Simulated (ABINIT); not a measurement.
# ZnSe (Stilleite): making up for missing bands

Can a closure trick stand in for empty bands in GW on ZnSe (Stilleite)?

Calculated with ABINIT 10.8.3; PBE and many-body steps on it, plane waves.

## (1) The starting structure

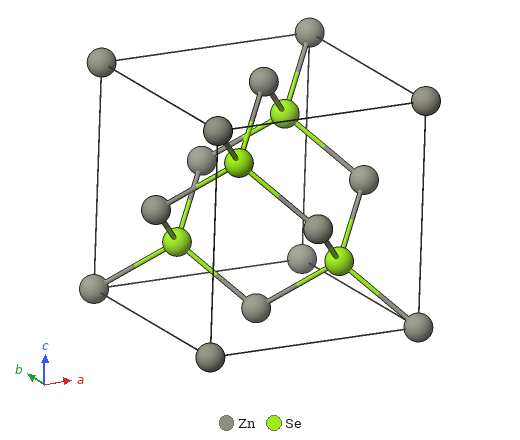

The starting structure, seen slightly off an axis (zinc grey, selenium green). This picture shows the conventional cell, with its axes. Bonds to atoms that aren't drawn are left out. Some periodic images of atoms are drawn too.

The cell and positions come from the Crystallography Open Database and are kept as given unless a step says otherwise.

## (2) Empty states on the mesh, 4×4×4 mesh, 165 bands

This step: ABINIT 10.8.3; DFT, PBE, plane waves, norm-conserving pseudopotentials.

The sums over transitions need many empty states on a uniform mesh; this step solves for them.

Contents of run.abi:

```
acell 3*1.0 Angstrom
rprim 
  -0.000000000000 2.833800000000 2.833800000000
  2.833800000000 -0.000000000000 2.833800000000
  2.833800000000 2.833800000000 0.000000000000
ntypat 2
znucl 30 34
natom 2
typat 1 2
xred 
  0.000000000000 0.000000000000 0.000000000000
  0.250000000000 0.250000000000 0.250000000000
pp_dirpath "pseudos"
pseudos "Zn.upf, Se.upf"
ecut 48
ngkpt 4 4 4
nshiftk 1
shiftk 0 0 0
kptopt 1
chksymbreak 0
irdden 1
istwfk *1
nband 165
prtvol 0
optdriver 6
gwr_task "HDIAGO"
paral_kgb 0
occopt 1
indata_prefix "in"
outdata_prefix "out"
tmpdata_prefix "tmp"
```

Command:

```sh
> OMP_NUM_THREADS=1 mpirun -n 8 abinit run.abi > log
```

Log:

```text
.Version 10.8.3 of ABINIT. v10.8.2 released Aug 2026.

 Symmetries : space group F-4 3 m (#216); Bravais cF (face-center cubic)
[... echo of the input left out ...]
== DATASET  1 ==================================================================
-   mpi_nproc: 8, omp_nthreads: 1 (-1 if OMP is not activated)

--- !DatasetInfo
iteration_state: {dtset: 1, }
dimensions: {natom: 2, nkpt: 8, mband: 165, nsppol: 1, nspinor: 1, nspden: 1, mpw: 4910, }
cutoff_energies: {ecut:  48.0, pawecutdg:  -1.0, }
[...]
Direct band gap semiconductor
 Fundamental gap:     1.289 (eV)
   VBM:     4.164 (eV) at k: [ 0.0000E+00,  0.0000E+00,  0.0000E+00]
   CBM:     5.453 (eV) at k: [ 0.0000E+00,  0.0000E+00,  0.0000E+00]
 Direct gap:         1.289 (eV) at k: [ 0.0000E+00,  0.0000E+00,  0.0000E+00]

== END DATASET(S) ==============================================================
================================================================================

 -outvars: echo values of variables after computation  --------
           etotal      0.0000000000E+00
            nband         165
             nkpt           8
          spgroup         216
 [... the other variables as echoed above ...]

 Calculation completed.
```

Run time: 90 s. Hardware: 8 MPI ranks of Arm Neoverse V2, shared host; peak memory 11 GiB.

Numbers from this step:

| Property | Result |
| --- | --- |
| gap | 1.289 eV |
| k of the valence top | 0, 0, 0 |
| k of the conduction bottom | 0, 0, 0 |
| least direct gap | 1.289 eV |
| k points computed | 8 |
| lowest point of the top converged band, above the valence top | 110.2710 eV |

On this mesh the gap is 1.289 eV.

The density comes from a self-consistent run that is not shown.

## (3) Screening, 4×4×4 mesh, 157 bands, screening to 190.5 eV

The RPA dielectric matrix is built and inverted for each q.

This step: RPA screening on PBE, plane waves, norm-conserving pseudopotentials.

run.abi: that of step 2 with these lines changed.

```diff
@@ -20,10 +20,11 @@
 chksymbreak 0
-irdden 1
 istwfk *1
-nband 165
-prtvol 0
-optdriver 6
-gwr_task "HDIAGO"
-paral_kgb 0
 occopt 1
+irdwfk 1
+optdriver 3
+nband 157
+ecuteps 7
+inclvkb 2
+awtr 1
+symchi 1
 indata_prefix "in"
```

Log:

```text
.Version 10.8.3 of ABINIT. v10.8.2 released Aug 2026.

 Symmetries : space group F-4 3 m (#216); Bravais cF (face-center cubic)
[... echo of the input left out ...]
== DATASET  1 ==================================================================
-   mpi_nproc: 8, omp_nthreads: 1 (-1 if OMP is not activated)

--- !DatasetInfo
iteration_state: {dtset: 1, }
dimensions: {natom: 2, nkpt: 8, mband: 157, nsppol: 1, nspinor: 1, nspden: 1, mpw: 4910, }
cutoff_energies: {ecut:  48.0, pawecutdg:  -1.0, }
electrons: {nelect:   4.40000000E+01, charge:   0.00000000E+00, occopt:   1.00000000E+00, tsmear:   1.00000000E-02, }

 SCREENING: Calculation of the susceptibility and dielectric matrices

 Based on a program developped by R.W. Godby, V. Olevano, G. Onida, and L. Reining.
 Incorporated in ABINIT by V. Olevano, G.-M. Rignanese, and M. Torrent.
.Using double precision arithmetic ; gwpc =  8

[... cell and pseudopotentials left out ...]
--------------------------------------------------------------------------------

 ==== K-mesh for the wavefunctions ====
 Number of points in the irreducible wedge :     8
[... list of points left out ...]
 Together with 24 symmetry operations and time-reversal symmetry
 yields    64 points in the full Brillouin Zone.

 ==== Q-mesh for the screening function ====
 Number of points in the irreducible wedge :     8
[... list of points left out ...]
 Together with 24 symmetry operations and time-reversal symmetry
 yields    64 points in the full Brillouin Zone.

 setmesh: FFT mesh size selected  =    36x   36x   36
          total number of points  =        46656

 vcoul_init : cutoff-mode = AUXILIARY_FUNCTION
 q-points for optical limit:   1
     1)      0.000010    0.000020    0.000030

- screening: taking advantage of time-reversal symmetry
- Maximum band index for partially occupied states nbvw = 22
- Remaining bands to be divided among processors   nbcw = 135
- Number of bands treated by each node ~16

 Number of electrons calculated from density =   44.0000; Expected =   44.0000
 average of density, n =  0.143258
 r_s =    1.1856
 omega_plasma =   36.5103 [eV]

 calculating chi0 at frequencies [eV] :
  1    0.000000E+00    0.000000E+00
  2    0.000000E+00    3.651025E+01

--------------------------------------------------------------------------------
  q-point number  1        q = ( 0.000000, 0.000000, 0.000000) [r.l.u.]
--------------------------------------------------------------------------------
[... chi0 elements left out ...]
 For q-point:  0.000010 0.000020 0.000030
  dielectric constant =  13.5356
  dielectric constant without local fields =  14.4796

  Average fulfillment of the sum rule on Im[epsilon] for q-point    1 :     44.32  [%]
[... wings left out ...]
  q-point number  2        q = ( 0.250000, 0.000000, 0.000000) [r.l.u.]
--------------------------------------------------------------------------------
[... chi0 elements left out ...]
  Average fulfillment of the sum rule on Im[epsilon] for q-point    2 :     51.65  [%]

 [... 6 further q-points ...]
```

Wall time 67 s (8 MPI ranks); peak memory 2.7 GiB.

Numbers from this step:

| Item | Value |
| --- | --- |
| ε∞ with local fields, on this mesh, along the program's q direction | 13.54 |
| the same without local fields | 14.48 |
| plasma frequency | 36.51 eV |
| plane waves in the screening matrix | 283 |

Local fields lower ε∞ by 7 %. On a Γ-centred mesh this coarse the value itself is usually too large, while a short band sum pulls it down.

## (4) 157 bands

The self-energy is evaluated for the states that the input lists, and the levels follow from it, in one-shot runs by the linearised quasiparticle equation.

This step: G0W0 on PBE, plane waves, norm-conserving pseudopotentials.

run.abi: that of step 3 with these lines changed.

```diff
@@ -23,8 +23,15 @@
 irdwfk 1
-optdriver 3
+optdriver 4
 nband 157
+gwcalctyp 0
+ecutsigx 48
+symsigma 1
+nkptgw 1
+kptgw 
+  0.0000000000 0.0000000000 0.0000000000
+bdgw 
+  20 26
 ecuteps 7
-inclvkb 2
-awtr 1
-symchi 1
+irdscr 1
+ppmodel 1
 indata_prefix "in"
```

Log:

```text
.Version 10.8.3 of ABINIT. v10.8.2 released Aug 2026.

 Symmetries : space group F-4 3 m (#216); Bravais cF (face-center cubic)
[... echo of the input left out ...]
== DATASET  1 ==================================================================
-   mpi_nproc: 8, omp_nthreads: 1 (-1 if OMP is not activated)

--- !DatasetInfo
iteration_state: {dtset: 1, }
dimensions: {natom: 2, nkpt: 8, mband: 157, nsppol: 1, nspinor: 1, nspden: 1, mpw: 4910, }
cutoff_energies: {ecut:  48.0, pawecutdg:  -1.0, }
electrons: {nelect:   4.40000000E+01, charge:   0.00000000E+00, occopt:   1.00000000E+00, tsmear:   1.00000000E-02, }

 SIGMA: Calculation of the GW corrections

 Based on a program developped by R.W. Godby, V. Olevano, G. Onida, and L. Reining.
 Incorporated in ABINIT by V. Olevano, G.-M. Rignanese, and M. Torrent.
.Using double precision arithmetic ; gwpc =  8

[... cell and pseudopotentials left out ...]
--------------------------------------------------------------------------------

 ==== K-mesh for the wavefunctions ====
 Number of points in the irreducible wedge :     8
[... list of points left out ...]
 Together with 24 symmetry operations and time-reversal symmetry
 yields    64 points in the full Brillouin Zone.

 ==== Q-mesh for screening function ====
 Number of points in the irreducible wedge :     8
[... list of points left out ...]
 Together with 24 symmetry operations and time-reversal symmetry
 yields    64 points in the full Brillouin Zone.

 vcoul_init : cutoff-mode = AUXILIARY_FUNCTION
 q-points for optical limit:   1
     1)      0.000010    0.000020    0.000030
 setmesh: FFT mesh size selected  =    48x   48x   48
          total number of points  =       110592

 Number of electrons calculated from density =   44.0000; Expected =   44.0000
 average of density, n =  0.143258
 r_s =    1.1856
 omega_plasma =   36.5103 [eV]

 === KS Band Gaps ===
  >>>> For spin  1
   Minimum direct gap =   1.2885 [eV], located at k-point      :   0.0000  0.0000  0.0000
   Fundamental gap    =   1.2885 [eV], Top of valence bands at :   0.0000  0.0000  0.0000
                                       Bottom of conduction at :   0.0000  0.0000  0.0000
 SIGMA fundamental parameters:
 PLASMON POLE MODEL  1
 number of plane-waves for SigmaX                 4909
 number of plane-waves for SigmaC and W            283
 number of plane-waves for wavefunctions          4909
 number of bands                                   157
 number of independent spin polarizations            1
 number of spinorial components                      1
 number of k-points in IBZ                           8
 number of q-points in IBZ                           8
 number of symmetry operations                      24
 number of k-points in BZ                           64
 number of q-points in BZ                           64
 number of frequencies for dSigma/dE                 9
 frequency step for dSigma/dE [eV]                0.25
 number of omega for Sigma on real axis              0
 max omega for Sigma on real axis  [eV]           0.00
 zcut for avoiding poles [eV]                     0.10

 EPSILON^-1 parameters (SCR file):
 dimension of the eps^-1 matrix on file            283
 dimension of the eps^-1 matrix used               283
 number of plane-waves for wavefunctions          4909
 number of bands                                   157
 number of q-points in IBZ                           8
 number of frequencies                               2
 number of real frequencies                          1
 number of imag frequencies                          1

 matrix elements of self-energy operator (all in [eV])

 Perturbative Calculation

--- !SelfEnergy_ee
iteration_state: {dtset: 1, }
kpoint     : [   0.000,    0.000,    0.000, ]
spin       : 1
KS_gap     :    1.289
QP_gap     :    2.009
Delta_QP_KS:    0.720
data: !SigmaeeData |
     Band     E0 <VxcDFT>   SigX SigC(E0)      Z dSigC/dE  Sig(E)    E-E0       E
       20   4.164 -17.093 -19.827   1.925   0.801  -0.248 -17.741  -0.648   3.516
       21   4.164 -17.093 -19.827   1.925   0.801  -0.248 -17.741  -0.648   3.516
       22   4.164 -17.093 -19.827   1.925   0.801  -0.248 -17.741  -0.648   3.516
       23   5.453 -12.787  -8.817  -3.882   0.818  -0.223 -12.715   0.072   5.525
       24   9.979 -11.028  -6.246  -4.438   0.812  -0.232 -10.748   0.280  10.259
       25   9.979 -11.028  -6.246  -4.438   0.812  -0.232 -10.748   0.280  10.259
       26   9.979 -11.028  -6.246  -4.438   0.812  -0.232 -10.748   0.280  10.259

== END DATASET(S) ==============================================================
================================================================================

 -outvars: echo values of variables after computation  --------
           etotal      0.0000000000E+00
            nband         157
             nkpt           8
          spgroup         216
 [... the other variables as echoed above ...]

 Calculation completed.
```

It took 6.8 s on 8 MPI ranks; peak memory 2 GiB.

This step gave:

```yaml
g0w0_gap_on_the_points_computed: 2.009 eV
starting_gap_on_the_mesh: 1.289 eV
k_of_the_valence_top: 0, 0, 0
k_of_the_conduction_bottom: 0, 0, 0
z_at_the_valence_top: 0.801
z_at_the_conduction_bottom: 0.818
least_direct_g0w0_gap_on_the_computed_points: 2.009 eV
```

The gap on the mesh goes from 1.29 eV to 2.01 eV, a correction of +0.72 eV.

## (5) Screening, 4×4×4 mesh, 34 bands, screening to 190.5 eV

This step: RPA screening on PBE, plane waves, norm-conserving pseudopotentials.

run.abi: that of step 4 with these lines changed.

```diff
@@ -23,15 +23,8 @@
 irdwfk 1
-optdriver 4
-nband 157
-gwcalctyp 0
-ecutsigx 48
-symsigma 1
-nkptgw 1
-kptgw 
-  0.0000000000 0.0000000000 0.0000000000
-bdgw 
-  20 26
+optdriver 3
+nband 34
 ecuteps 7
-irdscr 1
-ppmodel 1
+inclvkb 2
+awtr 1
+symchi 1
 indata_prefix "in"
```

Log:

```text
.Version 10.8.3 of ABINIT. v10.8.2 released Aug 2026.

 Symmetries : space group F-4 3 m (#216); Bravais cF (face-center cubic)
[... echo of the input left out ...]
== DATASET  1 ==================================================================
-   mpi_nproc: 8, omp_nthreads: 1 (-1 if OMP is not activated)

--- !DatasetInfo
iteration_state: {dtset: 1, }
dimensions: {natom: 2, nkpt: 8, mband: 34, nsppol: 1, nspinor: 1, nspden: 1, mpw: 4910, }
cutoff_energies: {ecut:  48.0, pawecutdg:  -1.0, }
electrons: {nelect:   4.40000000E+01, charge:   0.00000000E+00, occopt:   1.00000000E+00, tsmear:   1.00000000E-02, }

 SCREENING: Calculation of the susceptibility and dielectric matrices

 Based on a program developped by R.W. Godby, V. Olevano, G. Onida, and L. Reining.
 Incorporated in ABINIT by V. Olevano, G.-M. Rignanese, and M. Torrent.
.Using double precision arithmetic ; gwpc =  8

[... cell and pseudopotentials left out ...]
--------------------------------------------------------------------------------

 ==== K-mesh for the wavefunctions ====
 Number of points in the irreducible wedge :     8
[... list of points left out ...]
 Together with 24 symmetry operations and time-reversal symmetry
 yields    64 points in the full Brillouin Zone.

 ==== Q-mesh for the screening function ====
 Number of points in the irreducible wedge :     8
[... list of points left out ...]
 Together with 24 symmetry operations and time-reversal symmetry
 yields    64 points in the full Brillouin Zone.

 setmesh: FFT mesh size selected  =    36x   36x   36
          total number of points  =        46656

 vcoul_init : cutoff-mode = AUXILIARY_FUNCTION
 q-points for optical limit:   1
     1)      0.000010    0.000020    0.000030

- screening: taking advantage of time-reversal symmetry
- Maximum band index for partially occupied states nbvw = 22
- Remaining bands to be divided among processors   nbcw = 12
- Number of bands treated by each node ~1

 Number of electrons calculated from density =   44.0000; Expected =   44.0000
 average of density, n =  0.143258
 r_s =    1.1856
 omega_plasma =   36.5103 [eV]

 calculating chi0 at frequencies [eV] :
  1    0.000000E+00    0.000000E+00
  2    0.000000E+00    3.651025E+01

--------------------------------------------------------------------------------
  q-point number  1        q = ( 0.000000, 0.000000, 0.000000) [r.l.u.]
--------------------------------------------------------------------------------
[... chi0 elements left out ...]
 For q-point:  0.000010 0.000020 0.000030
  dielectric constant =  13.3460
  dielectric constant without local fields =  14.3808

  Average fulfillment of the sum rule on Im[epsilon] for q-point    1 :      9.09  [%]
[... wings left out ...]
  q-point number  2        q = ( 0.250000, 0.000000, 0.000000) [r.l.u.]
--------------------------------------------------------------------------------
[... chi0 elements left out ...]
  Average fulfillment of the sum rule on Im[epsilon] for q-point    2 :     18.29  [%]

 [... 6 further q-points ...]
```

It took 13 s on 8 MPI ranks; peak memory 1.9 GiB; 1.7 min of CPU time.

This step gave:

```
ε∞ with local fields, on this mesh, along the program's q direction : 13.35
the same without local fields                                       : 14.38
plasma frequency                                                    : 36.51 eV
plane waves in the screening matrix                                 : 283
```

(Part 1 of 2 ends here.)

[Paths, hosts, dates, memory and timing lines, banners, echoed tables and standing remarks are left out of the program output.]

[Logs are printed without paths, hosts, clocks, repeated set-up lines and the standing remarks that a program may print on its own settings, such as how far it seeks lower states.]

[Runs of the session that timed out or met a known fault of the program may be left out.]

[Hosts, paths, dates, database ids (printed as entryN), source tags and the programs' standing remarks are cut or masked in the printed files.]

[G0W0 gaps are taken among the corrected bands and points alone; a level outside them can change the order at an edge.]

[Where the unnamed code stands beside ABINIT at settings called matched, ABINIT's density can come from a denser mesh and the files from another edition; pairs whose starting gaps differed by over 0.03 eV were left out, so agreement reads better than it is.]
